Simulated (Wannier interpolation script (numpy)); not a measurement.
# Spin Hall conductivity of Pt as the cell is strained

Pt, cubic, space group Im3̄m (No. 229), with a = 3.168 Å. The sum runs over 138 × 138 × 138 k-points of a Wannier model, built from a PBE run with spin–orbit coupling in the unnamed code on 6 × 6 × 6 points, with Fermi occupations at 100 K. The component σ^z_xy gives the flow along x of spin along z when the field points along y; the unit is (ħ/e) S/cm, and numbers given in ħ/2e are twice as large. The other runs scale all edges of this cell.

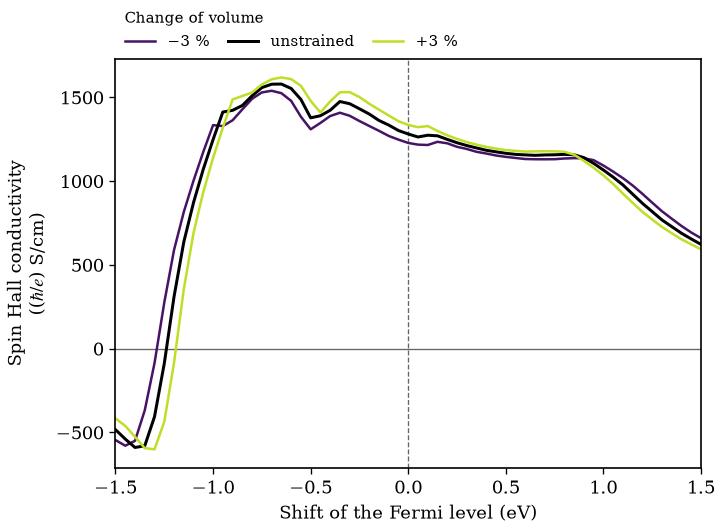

| change of volume | cell volume (Å³) | spin Hall conductivity σ^z_xy at the Fermi level ((ħ/e) S/cm) |
| --- | --- | --- |
| −3 % | 15.43 | 1230 |
| unstrained | 15.90 | 1280 |
| +3 % | 16.38 | 1340 |

At the Fermi level the spin Hall conductivity σ^z_xy rises steadily from 1230 to 1340 (ħ/e) S/cm as the cell grows. Each curve has its own Fermi level as zero. The sums over the strained cells run over 138 × 138 × 138 or 144 × 144 × 144 points. This is the intrinsic part alone; skew scattering and side jump are left out. This is not the usual form of Pt, which has the space group Fm3̄m.

Values given without a source come from calculations.

Measured cost of the runs behind these results (Wannier interpolation script, PBE, spin-orbit, Pt, 1 atom, k-mesh 6×6×6, cutoff 420 eV), all on 4 threads of Arm Neoverse V2, shared host:

| run | runs | wall time |
| --- | --- | --- |
| sums over meshes up to 138×138×138 | 2 | 28 to 30 s each |
| sums over meshes up to 144×144×144 | 1 | 31 s |

Each time is that of one step. Some steps read the files of earlier runs, which need not all be listed here.
